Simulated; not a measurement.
# Dopants and impurities in Al₂O₃

Foreign atoms in Al₂O₃ (R3̄c): Rb on an Al site (Rb_Al); Zn on an Al site (Zn_Al); Ag on an Al site (Ag_Al); Fe on an Al site (Fe_Al); Co on an Al site (Co_Al); Pt on an Al site (Pt_Al). All were run with PBEsol. Each line is the lowest formation energy of one defect, its slope the charge, its dots the transition levels. Chemical potentials are those of the pure elements.

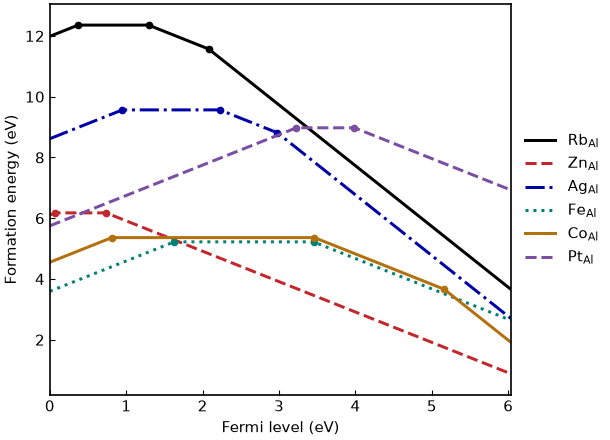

Rb_Al, Ag_Al, Fe_Al, Co_Al and Pt_Al can act either way, depending on the Fermi level.

| defect | charge states | transition levels above the valence edge (eV) |
| --- | --- | --- |
| Rb_Al | +1 to −2 | +1/0 at 0.37, 0/−1 at 1.29 and −1/−2 at 2.08 |
| Zn_Al | +1 to −1 | +1/0 at 0.07 and 0/−1 at 0.74 |
| Ag_Al | +1 to −2 | +1/0 at 0.95, 0/−1 at 2.22 and −1/−2 at 2.98 |
| Fe_Al | +1 to −1 | +1/0 at 1.63 and 0/−1 at 3.45 |
| Co_Al | +1 to −2 | +1/0 at 0.81, 0/−1 at 3.46 and −1/−2 at 5.16 |
| Pt_Al | +1 to −1 | +1/0 at 3.23 and 0/−1 at 3.99 |

Charged states carry finite-size corrections of up to 0.74 eV. Levels within about 0.2 eV of a band edge can't be told from shallow ones in a cell of 80 atoms. The gap of 6.04 eV is that of PBEsol, which is as a rule too small; with a hybrid functional levels can move by an eV or more too. Compounds of the foreign elements can set lower chemical potentials, which raises each defect's energy by an amount of its own and leaves its levels alone; so compare slopes and levels rather than heights.

Values given without a source come from calculations.

Measured cost of this study's runs, whether or not they are used above, on shared hosts:

| run | level | formula | atoms | charge | k-mesh | cutoff | hardware | runs | wall time |
| --- | --- | --- | --- | --- | --- | --- | --- | --- | --- |
| relaxation of atoms | PBEsol | RbAl31O48; Al31ZnO48 | 80 | -2 to +1 | 1×1×1 | 420 eV | 4 threads of Arm Neoverse V2 | 4 | 44 s to 1.8 min each |
| relaxation of atoms | PBEsol, spin-polarised | RbAl31O48; Al31ZnO48 | 80 | -1 to +1 | 1×1×1 | 420 eV | 4 threads of Arm Neoverse V2 | 6 | 1.7 to 3.9 min each |
| relaxation of atoms and bands | PBEsol | Al2O3 | 10 | 0 | 2×2×2 | 420 eV | 4 threads of Arm Neoverse V2 | 2 | 2.1 to 2.3 s each |
| SCF, from a saved state | PBEsol | RbAl31O48; Al31ZnO48 | 80 | -2 to +1 | 2×2×2 | 420 eV | 4 threads of Arm Neoverse V2 | 8 | 22 to 57 s each |
| SCF and fields at the nuclei, from a saved state | PBEsol, spin-polarised | RbAl31O48; Al31ZnO48 | 80 | -1 to +1 | 2×2×2 | 420 eV | 4 threads of Arm Neoverse V2 | 6 | 2 to 2.5 min each |
| SCF and bands | PBEsol | Al2O3 | 10 | 0 | 4×4×4 | 420 eV | 4 threads of Arm Neoverse V2 | 2 | 2.2 to 2.5 s each |
| place-levels (post-processing) | PBEsol | RbAl31O48; Al31ZnO48 | 80 | 0 | – | – | 4 threads of Arm Neoverse V2 | 2 | 0.37 to 0.52 s each |
| SCF, from a saved state | PBEsol, spin-polarised | Al31ZnO48 | 80 | 0 | 2×2×2 | 420 eV | 4 threads of Arm Neoverse V2 | 3 | 80 s to 2.5 min each |
| relaxation of atoms | PBEsol | various | 80 | -2 to +1 | 1×1×1 | 420 eV | 4 threads of Arm Neoverse V1 | 8 | 47 s to 3.2 min each |
| relaxation of atoms | PBEsol, spin-polarised | various | 80 | -2 to +1 | 1×1×1 | 420 eV | 4 threads of Arm Neoverse V1 | 22 | 93 s to 9.2 min each |
| relaxation of atoms and bands | PBEsol | Al2O3 | 10 | 0 | 2×2×2 | 420 eV | 4 threads of Arm Neoverse V1 | 4 | 2.6 to 3 s each |
| SCF, from a saved state | PBEsol | various | 80 | -2 to +1 | 2×2×2 | 420 eV | 4 threads of Arm Neoverse V1 | 19 | 30 s to 1.8 min each |
| SCF and fields at the nuclei, from a saved state | PBEsol, spin-polarised | various | 80 | -2 to +1 | 2×2×2 | 420 eV | 4 threads of Arm Neoverse V1 | 22 | 77 s to 28 min each |
| SCF and bands | PBEsol | Al2O3 | 10 | 0 | 4×4×4 | 420 eV | 4 threads of Arm Neoverse V1 | 4 | 2.8 to 3.3 s each |
| place-levels (post-processing) | PBEsol | various | 80 | 0 | – | – | 4 threads of Arm Neoverse V1 | 4 | 0.64 to 1.4 s each |
| SCF, from a saved state | PBEsol, spin-polarised | Al31FeO48; Al31PtO48 | 80 | 0 | 2×2×2 | 420 eV | 4 threads of Arm Neoverse V1 | 10 | 84 s to 4.2 min each |

Each time is that of one step. Some steps read the files of earlier runs, which need not all be listed here.
